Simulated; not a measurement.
# How the magnetic order of MgCo₃C melts

MgCo₃C (space group Pm3̄m, No. 221); a = 3.762 Å. Classical Heisenberg spins (648 of them), simulated by Monte Carlo with exchange couplings computed with PBEsol.

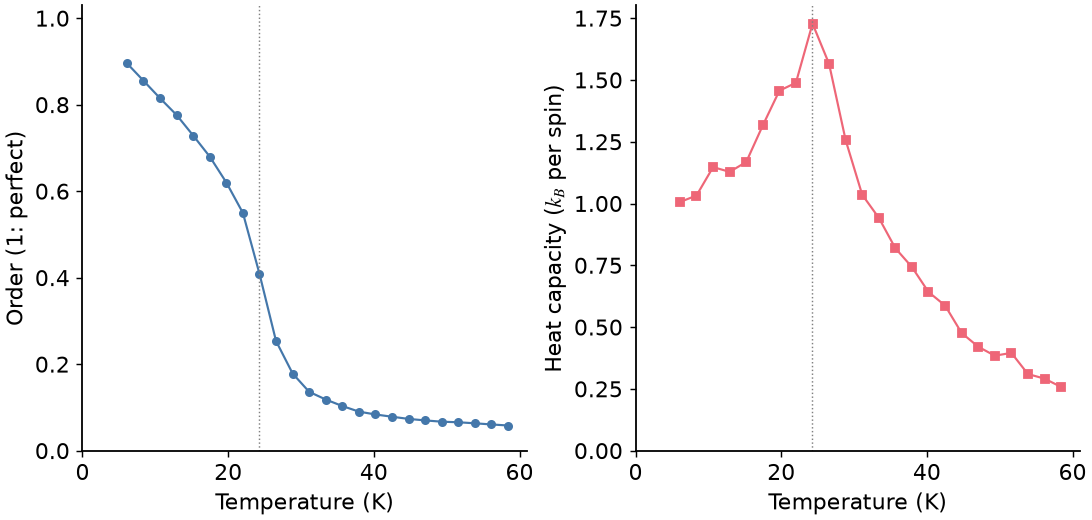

The heat capacity peaks near 24.2 K, where the ferromagnetic order breaks down; the grid of temperatures makes this uncertain by some 2.3 K. Mean-field theory with the same couplings puts the transition at 46 K, about 90 % higher, because it leaves out the fluctuations of neighbouring spins. Couplings and temperature belong to the order that was computed; the real material may order differently. Above the peak a little order remains because the simulated piece of crystal is finite, and the scatter of the points is statistical. Towards low temperature the heat capacity tends to one k_B per spin, not to zero: the spins are classical vectors.

The structure is taken as given: this run doesn't tell whether it is the form that the compound takes at room conditions.

Run time: 11 min on 4 threads of Arm Neoverse V1, shared host (SCF, exchange couplings and bands, from a saved state, PBEsol, spin-polarised, MgCo3C, 5 atoms, k-mesh 10×10×10, cutoff 420 eV). The earlier runs whose files it reads are not counted.
